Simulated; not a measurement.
# CH₃AlCl₂: a spread of methods and bases

Aim: run CH₃AlCl₂ under a spread of inputs, and see what each costs and gives.

Program: an electronic-structure code, Gaussian basis. Level of theory: the settings change from run to run. These are calculated values, not measurements.

## 1. The relaxed structure

The structure was relaxed beforehand with PBE0-D4 in a triple-zeta def2 set.

SMILES `Cl[CH2][AlH][Cl]`, 7 atoms, charge 0, spin multiplicity 1.

Atoms are counted from 1 here; the program's logs count them from 0.

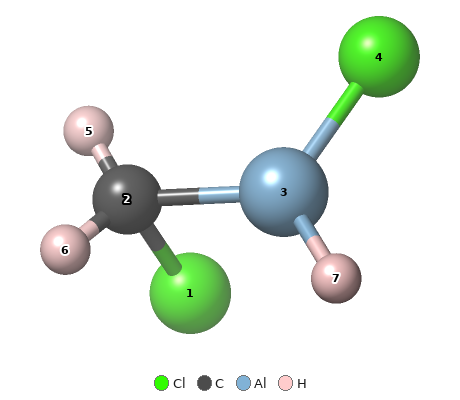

The geometry (chlorine green, carbon dark grey, aluminium light blue, hydrogen pink); atoms are numbered from 1 in the order of the file.

## 2. SPW92/6-31++G**

Contents of in.yaml:

```yaml
crystal:
  periodic: [false, false, false]
  atoms:
    - {symbol: Cl, position_ang: [-1.524829, 0.557638, 0.696391]}
    - {symbol: C, position_ang: [-0.027117, 0.923788, -0.333417]}
    - {symbol: Al, position_ang: [0.431726, -0.871477, 0.261304]}
    - {symbol: Cl, position_ang: [-0.049463, -2.455446, -1.031093]}
    - {symbol: H, position_ang: [-0.391586, 1.107919, -1.340466]}
    - {symbol: H, position_ang: [0.425059, 1.813224, 0.097388]}
    - {symbol: H, position_ang: [1.197510, -1.143544, 1.604194]}
basis:
  gaussian: {orbitals: "6-31++G**"}
hamiltonian: {xc: {name: SPW92}}
```

Started as:

```
> dft run in.yaml --threads 2 --pin off --events-out ev --progress --plain --max-ram 4352MiB
```

Log:

```text
Functional definition: SPW92
  name "SPW92"
  cite "Dirac, Proc. Camb. Phil. Soc. 26, 376 (1930) doi:10.1017/S0305004100016108"
  cite "Slater, Phys. Rev. 81, 385 (1951) doi:10.1103/PhysRev.81.385"
  cite "Perdew & Wang, Phys. Rev. B 45, 13244 (1992) doi:10.1103/PhysRevB.45.13244"
  exchange = slater_x
  correlation = pw_c
1089 factors; their error is unknown
mean field evaluation 1: about -32598.0875 eV, gradient 6.6e1 eV
mean field evaluation 2: about -32577.0611 eV, gradient 9.8e1 eV
mean field evaluation 4: about -32608.6083 eV, gradient 6.6e0 eV
mean field evaluation 8: about -32608.6664 eV, gradient 2.1e-1 eV
mean field evaluation 16: about -32608.6665 eV, gradient 6.0e-5 eV
mean field -32608.66645275 eV, -1198.3463891904 hartree, gradient 6.0e-5 eV, S^2 0.000000; 0 other end points of the search recorded, 0 dependent functions left out
reference -32608.66652115 eV, -1198.3463917042 hartree; 28, 28 occupied and 78, 78 virtual orbitals, 1089 factors
Total energy: -32608.66652115 eV, -1198.3463917042 hartree
```

Wall time 0.95 s (2 threads of Arm Neoverse V1, shared host).

## 3. B2GP-PLYP/6-31G*

Set apart from the defaults: multiplicity 3, a grid of angular degree 11, high accuracy.

in.yaml, as its differences from that of step 2:

```diff
@@ -11,3 +11,6 @@
 basis:
-  gaussian: {orbitals: "6-31++G**"}
-hamiltonian: {xc: {name: SPW92}}
+  gaussian: {orbitals: "6-31G*", final_grid: {core_spheres: 5, valence_spheres: 4, degree: 11}}
+magnetization: {spin_polarized: true, initial_magnetization: 2}
+hamiltonian: {xc: {name: B2GP-PLYP}}
+accuracy: high
+output: {forces: true}
```

Same command.

Log (excerpt; [...] marks lines left out):

```text
Functional definition: B2GP-PLYP
  name "B2GP-PLYP"
  cite "Karton, Tarnopolsky, Lamère, Schatz & Martin, J. Phys. Chem. A 112, 12868 (2008) doi:10.1021/jp801805p"
  cite "Becke, Phys. Rev. A 38, 3098 (1988) doi:10.1103/PhysRevA.38.3098"
  cite "Lee, Yang & Parr, Phys. Rev. B 37, 785 (1988) doi:10.1103/PhysRevB.37.785"
[...]
1677 factors; integrals over basis functions are off by at most 6.2e-9 eV
[...]
mean field -32701.04102760 eV, -1201.7410922025 hartree, gradient 3.5e-8 eV, S^2 2.014109; 2 other end points of the search recorded, 0 dependent functions left out
16 core orbitals not correlated: weight in the atoms' cores, before any rotation towards them, 1.000 or more for the frozen orbitals, at most 0.000 for the correlated occupied ones
reference -32701.04104282 eV, -1201.7410927621 hartree; 13, 11 occupied and 49, 51 virtual orbitals, 1677 factors
second order -13.77306026 eV of doubles, -0.00000000 eV of singles
[...]
Total energy: -32705.99934452 eV, -1201.9233069885 hartree
Atom 0 at    -1.524829     0.557638     0.696391 Å, force    -4.818716    -1.519263     3.408122 eV/Å
Atom 1 at    -0.027117     0.923788    -0.333417 Å, force     2.697065     3.865816    -3.491703 eV/Å
Atom 2 at     0.431726    -0.871477     0.261304 Å, force     0.630604    -1.264300     0.298458 eV/Å
Atom 3 at    -0.049463    -2.455446    -1.031093 Å, force    -0.079456     0.147498    -0.006549 eV/Å
Atom 4 at    -0.391586     1.107919    -1.340466 Å, force     0.628330    -0.794036    -0.374544 eV/Å
Atom 5 at     0.425059     1.813224     0.097388 Å, force     0.956262    -0.580371     0.197745 eV/Å
Atom 6 at     1.197510    -1.143544     1.604194 Å, force    -0.014089     0.144655    -0.031529 eV/Å
Dipole moment:     0.129141     0.494342    -0.009731 e Å
```

Run time: 9 s. Hardware: 2 threads of Arm Neoverse V1, shared host; peak memory 0.33 GiB.

Largest force 6.095 eV/Å, dipole 2.45 D, ⟨S²⟩ 2.014.

## 4. wB97X-V/cc-pVTZ-DK

This run has density fitting with cc-pVTZ-jkfit, relativity set to none, the search for lower states set to full.

in.yaml, as its differences from that of step 3:

```diff
@@ -11,6 +11,5 @@
 basis:
-  gaussian: {orbitals: "6-31G*", final_grid: {core_spheres: 5, valence_spheres: 4, degree: 11}}
-magnetization: {spin_polarized: true, initial_magnetization: 2}
-hamiltonian: {xc: {name: B2GP-PLYP}}
-accuracy: high
+  gaussian: {orbitals: cc-pVTZ-DK, fitting: {mean_field: cc-pVTZ-jkfit}}
+hamiltonian: {xc: {name: wB97X-V}, pseudopotentials: {relativity: none}}
+scf: {lower_state_search: full}
 output: {forces: true}
```

Launched as before.

Log (excerpt; [...] marks lines left out):

```text
Functional definition: wB97X-V
  name "wB97X-V"
  cite "Mardirossian & Head-Gordon, Phys. Chem. Chem. Phys. 16, 9904 (2014) doi:10.1039/C3CP54374A"
  cite "Becke, J. Chem. Phys. 107, 8554 (1997) doi:10.1063/1.475007"
  cite "Vydrov & Van Voorhis, J. Chem. Phys. 133, 244103 (2010) doi:10.1063/1.3521275"
[...]
      + integral(e_c_pw_opposite_spin*poly(b97_u_opposite, cos0, cos1)) + vv10(b, c)
532 factors; integrals over basis functions are off by at most 7.4e-1 eV
532 factors; integrals over basis functions are off by at most 1.1e-6 eV
[...]
mean field -32703.51141681 eV, -1201.8318773316 hartree, gradient 4.8e-5 eV, S^2 0.000000; 0 other end points of the search recorded, 0 dependent functions left out
[...]
reference -32703.51141484 eV, -1201.8318772591 hartree; 28, 28 occupied and 146, 146 virtual orbitals, 532 factors
WARN: the results are in doubt because the basis set is contracted for relativity, which is off
Total energy: -32703.51141484 eV, -1201.8318772591 hartree
Atom 0 at    -1.524829     0.557638     0.696391 Å, force    -0.175761     0.011625     0.088562 eV/Å
Atom 1 at    -0.027117     0.923788    -0.333417 Å, force     0.093772     0.097993    -0.098996 eV/Å
Atom 2 at     0.431726    -0.871477     0.261304 Å, force     0.103258    -0.022196     0.101807 eV/Å
Atom 3 at    -0.049463    -2.455446    -1.031093 Å, force    -0.030941    -0.094694    -0.080171 eV/Å
Atom 4 at    -0.391586     1.107919    -1.340466 Å, force     0.003953     0.008197    -0.001695 eV/Å
Atom 5 at     0.425059     1.813224     0.097388 Å, force    -0.001343     0.002494    -0.008126 eV/Å
Atom 6 at     1.197510    -1.143544     1.604194 Å, force     0.007062    -0.003418    -0.001381 eV/Å
Dipole moment:     0.144467     0.489702    -0.014581 e Å
In doubt: the basis set is contracted for relativity, which is off
```

Wall time 10 s (2 threads of Arm Neoverse V1, shared host); peak memory 0.43 GiB.

Largest force 0.197 eV/Å, dipole 2.45 D. The log holds a warning on this run.

## 5. PBE-QIDH/def2-mTZVPP

This run has atoms shaken by 0.03 Å, density fitting with cc-pVTZ-jkfit.

Contents of in.yaml:

```yaml
crystal:
  periodic: [false, false, false]
  atoms:
    - {symbol: Cl, position_ang: [-1.575006, 0.591677, 0.648933]}
    - {symbol: C, position_ang: [-0.027447, 0.913701, -0.297366]}
    - {symbol: Al, position_ang: [0.342518, -0.841521, 0.234302]}
    - {symbol: Cl, position_ang: [-0.061240, -2.413107, -1.020740]}
    - {symbol: H, position_ang: [-0.388944, 1.131343, -1.313612]}
    - {symbol: H, position_ang: [0.426040, 1.815046, 0.070484]}
    - {symbol: H, position_ang: [1.142524, -1.133060, 1.596477]}
basis:
  gaussian: {orbitals: def2-mTZVPP, fitting: {mean_field: cc-pVTZ-jkfit}}
hamiltonian: {xc: {name: PBE-QIDH}}
output: {forces: true}
```

Same command.

Log (excerpt; [...] marks lines left out):

```text
Functional definition: PBE-QIDH
  name "PBE-QIDH"
  cite "Brémond, Sancho-García, Pérez-Jiménez & Adamo, J. Chem. Phys. 141, 031101 (2014) doi:10.1063/1.4890314"
  cite "Perdew, Burke & Ernzerhof, Phys. Rev. Lett. 77, 3865 (1996) doi:10.1103/PhysRevLett.77.3865"
[...]
532 factors; integrals over basis functions are off by at most 2.3e-1 eV
[...]
mean field -32704.75460745 eV, -1201.8775637449 hartree, gradient 2.1e-6 eV, S^2 0.000000; 0 other end points of the search recorded, 0 dependent functions left out
16 core orbitals not correlated: weight in the atoms' cores, before any rotation towards them, 1.000 or more for the frozen orbitals, at most 0.000 for the correlated occupied ones
reference -32704.75461997 eV, -1201.8775642051 hartree; 12, 12 occupied and 82, 82 virtual orbitals, 532 factors
second order -16.04314644 eV of doubles, -0.00000000 eV of singles
[...]
Total energy: -32710.10233545 eV, -1202.0740891242 hartree
Atom 0 at    -1.575006     0.591677     0.648933 Å, force    -0.297762     0.066879     0.347714 eV/Å
Atom 1 at    -0.027447     0.913701    -0.297366 Å, force    -0.563786     1.361563    -1.715600 eV/Å
Atom 2 at     0.342518    -0.841521     0.234302 Å, force     1.067258    -0.733873     1.570775 eV/Å
Atom 3 at    -0.061240    -2.413107    -1.020740 Å, force    -0.249721    -0.658726    -0.621879 eV/Å
Atom 4 at    -0.388944     1.131343    -1.313612 Å, force     0.261696    -0.281498     0.400609 eV/Å
Atom 5 at     0.426040     1.815046     0.070484 Å, force     0.127758     0.144996     0.485141 eV/Å
Atom 6 at     1.142524    -1.133060     1.596477 Å, force    -0.345443     0.100659    -0.466760 eV/Å
Dipole moment:     0.101666     0.510734    -0.061172 e Å
```

Wall time 5 s (2 threads of Arm Neoverse V1, shared host).

Largest force 2.262 eV/Å, dipole 2.52 D.

## 6. r2SCAN50/6-31G

Options: charge +1, multiplicity 2, coordinates scaled by 1.05.

Contents of in.yaml:

```yaml
crystal:
  periodic: [false, false, false]
  atoms:
    - {symbol: Cl, position_ang: [-1.601071, 0.585520, 0.731210]}
    - {symbol: C, position_ang: [-0.028473, 0.969977, -0.350088]}
    - {symbol: Al, position_ang: [0.453313, -0.915051, 0.274369]}
    - {symbol: Cl, position_ang: [-0.051936, -2.578218, -1.082647]}
    - {symbol: H, position_ang: [-0.411165, 1.163315, -1.407489]}
    - {symbol: H, position_ang: [0.446312, 1.903885, 0.102258]}
    - {symbol: H, position_ang: [1.257385, -1.200721, 1.684403]}
basis:
  gaussian: {orbitals: 6-31G}
total_charge: 1
magnetization: {spin_polarized: true, initial_magnetization: 1}
hamiltonian: {xc: {name: r2SCAN50}}
output: {forces: true}
```

Launched as before.

Log (excerpt; [...] marks lines left out):

```text
Functional definition: r2SCAN50
  name "r2SCAN50"
  cite "Bursch, Neugebauer, Ehlert & Grimme, J. Chem. Phys. 156, 134105 (2022) doi:10.1063/5.0086040"
  cite "Furness, Kaplan, Ning, Perdew & Sun, J. Phys. Chem. Lett. 11, 8208 (2020) doi:10.1021/acs.jpclett.0c02405"
  cite "Furness, Kaplan, Ning, Perdew & Sun, J. Phys. Chem. Lett. 11, 9248 (2020) doi:10.1021/acs.jpclett.0c03077"
  parent r2scan
[...]
641 factors; integrals over basis functions are off by at most 2.2e-4 eV
[...]
mean field -32711.75297555 eV, -1202.1347490289 hartree, gradient 2.4e-5 eV, S^2 0.771878; 6 other end points of the search recorded, 0 dependent functions left out
[...]
reference -32711.75298356 eV, -1202.1347493233 hartree; 28, 27 occupied and 26, 27 virtual orbitals, 641 factors
Total energy: -32711.75298356 eV, -1202.1347493233 hartree
Atom 0 at    -1.601071     0.585520     0.731210 Å, force     0.904538     0.217084    -0.715900 eV/Å
Atom 1 at    -0.028473     0.969977    -0.350088 Å, force    -2.237919     3.346524    -0.542691 eV/Å
Atom 2 at     0.453313    -0.915051     0.274369 Å, force     0.822080    -2.047837     0.818012 eV/Å
Atom 3 at    -0.051936    -2.578218    -1.082647 Å, force     0.102664     0.828752     0.331654 eV/Å
Atom 4 at    -0.411165     1.163315    -1.407489 Å, force     0.916812    -0.833627     1.455087 eV/Å
Atom 5 at     0.446312     1.903885     0.102258 Å, force    -0.145652    -1.895890    -0.516631 eV/Å
Atom 6 at     1.257385    -1.200721     1.684403 Å, force    -0.362523     0.384995    -0.829530 eV/Å
Dipole moment:     0.549162     0.900743     0.131226 e Å
```

It took 8 s on 2 threads of Arm Neoverse V1, shared host.

Largest force 4.062 eV/Å, ⟨S²⟩ 0.772.

[end of part 1 of 2]
